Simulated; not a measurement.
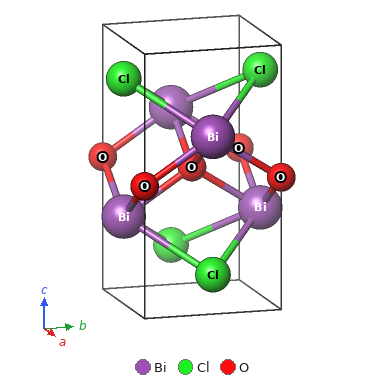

System: BiClO, space group P4/nmm (No. 129). The picture shows the cell.

Starting cell:
```xyz
6
Lattice="3.8871 0.0000 0.0000 0.0000 3.8871 0.0000 0.0000 0.0000 7.3718" Properties=species:S:1:pos:R:3 pbc="T T T"
Bi    1.9435    0.0000    2.4322
Bi    0.0000    1.9435    4.9396
Cl    0.0000    1.9435    1.0993
Cl    1.9435    0.0000    6.2725
O     0.0000    0.0000    3.6859
O     1.9435    1.9435    3.6859
```

How it was computed, with an electronic-structure code: Born effective charges by linear response at the zone centre, in units of the proton charge, Cartesian axes of the given cell; DFT, PBE, plane waves, PAW. Level: PBE, no spin polarisation.

| setting | value |
| --- | --- |
| periodic directions | 3 |
| potentials | PAW |
| wave cutoff | 420 eV |
| k mesh | 6×6×4 |

Describe the result: the mean Born effective charge of each atom. The cases: Bi 1; Bi 2; Cl 1; Cl 2; O 1; O 2.

Bi 1 and Bi 2 share the largest size, 4.76 e, and the charges add up to 0.00 e. Bi 1 and Bi 2 are equally anisotropic; for Bi 1: its diagonal components run from 3.50 to 5.39 e.

```tsv
atom	mean Born effective charge (e)	Born charge xx (e)	Born charge zz (e)
Bi 1	4.76	5.389	3.502
Bi 2	4.76	5.389	3.502
Cl 1	-1.87	-2.087	-1.427
Cl 2	-1.87	-2.087	-1.427
O 1	-2.89	-3.303	-2.075
O 2	-2.89	-3.303	-2.075
```

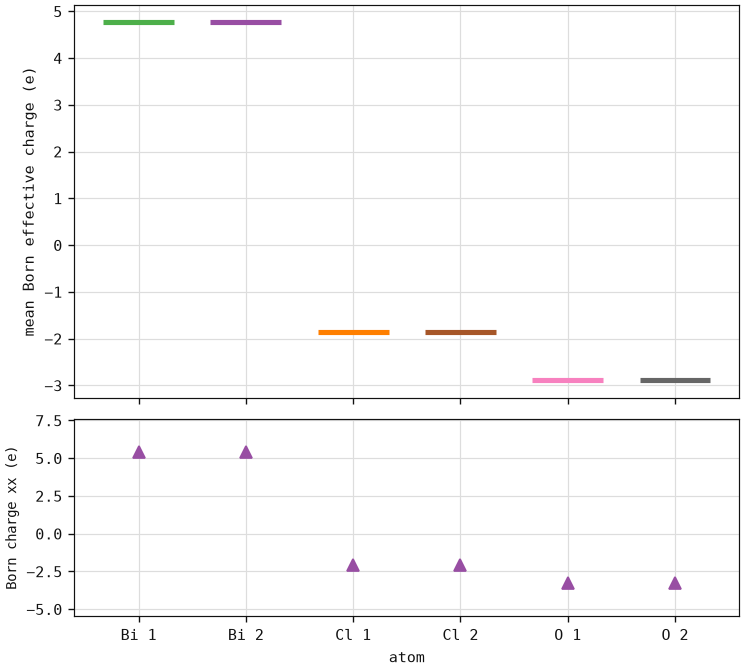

Note: empty bands loosely converged; reference bands not vouched for.
